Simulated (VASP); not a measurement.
# Counting the atoms in a cell of BaZn₂As₂

BaZn₂As₂ (space group I4/mmm, No. 139), a = 4.121 Å and c = 13.689 Å. Cell and atoms were relaxed with r²SCAN in VASP.

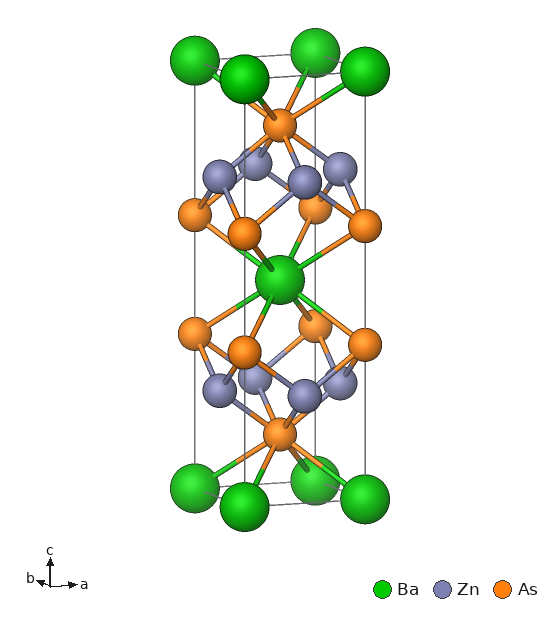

An atom on a face belongs half to this cell, one on an edge a quarter and one at a corner an eighth, since the neighbouring cells share it. That gives:

| element | place | drawn | share of each | atoms |
| --- | --- | --- | --- | --- |
| Ba | at a corner | 8 | 1/8 | 1 |
| Ba | inside | 1 | 1 | 1 |
| Zn | on a face | 8 | 1/2 | 4 |
| As | on an edge | 8 | 1/4 | 2 |
| As | inside | 2 | 1 | 2 |

So the cell holds 2 Ba, 4 Zn and 4 As, which is two formula units of BaZn₂As₂.

Its volume is 232.50 Å³ and the atoms in it weigh 835.86 u, so the density is 835.86 × 1.6605 / 232.50 = 5.97 g/cm³.

Run time: 22 min on 8 MPI ranks of Intel Xeon Platinum 8488C (Sapphire Rapids), shared host (VASP, cell relaxation, r2SCAN, BaZn2As2, 5 atoms, k-mesh 10×10×10, cutoff 450 eV).
